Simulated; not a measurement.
# BaS: filled and empty states in two spectra

BaS, cubic, space group Fm3̄m (No. 225); a = 6.388 Å. Computed with r²SCAN (a plane-wave cutoff of 500 eV and 8 × 8 × 8 k-points); the density of states was taken on 14 × 14 × 14 k-points. Each shell's density of states is weighted with its atomic cross section and its angular factor (linearly polarised light, analyser at 10°) and broadened (Gaussian of 0.6 eV, Lorentzian of 0.1 eV growing by 0.05 eV per eV of depth). The inverse spectrum is the broadened density of empty states without matrix elements.

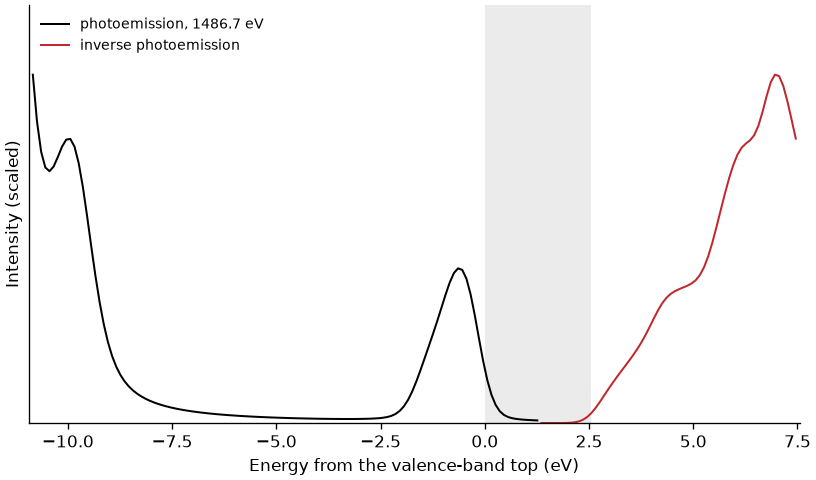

The levels leave a gap of 2.6 eV (shaded). Read at a tenth of each curve's maximum in the plot, the two spectra stand 2.9 eV apart: broadening carries the photoemission edge 0.1 eV into the gap and the inverse spectrum sets in 0.4 eV above the lowest empty state, since few states lie there. By the density of states the highest filled states are nearly all S 3p (92 %). Weighted with their cross sections, the filled states in the plot are a mix of S 3s (48 %), S 3p (35 %) and Ba 5p (15 %).

r²SCAN as a rule gives too small a gap. Spin–orbit coupling is left out; it splits the Ba 5p level in two, over 1 eV apart.

Measured cost: 13 s on 2 threads of Intel Xeon Platinum 8488C (Sapphire Rapids), shared host (SCF, bands and DOS, r2SCAN, BaS, 2 atoms, k-mesh 8×8×8, cutoff 500 eV, dense mesh 14×14×14).
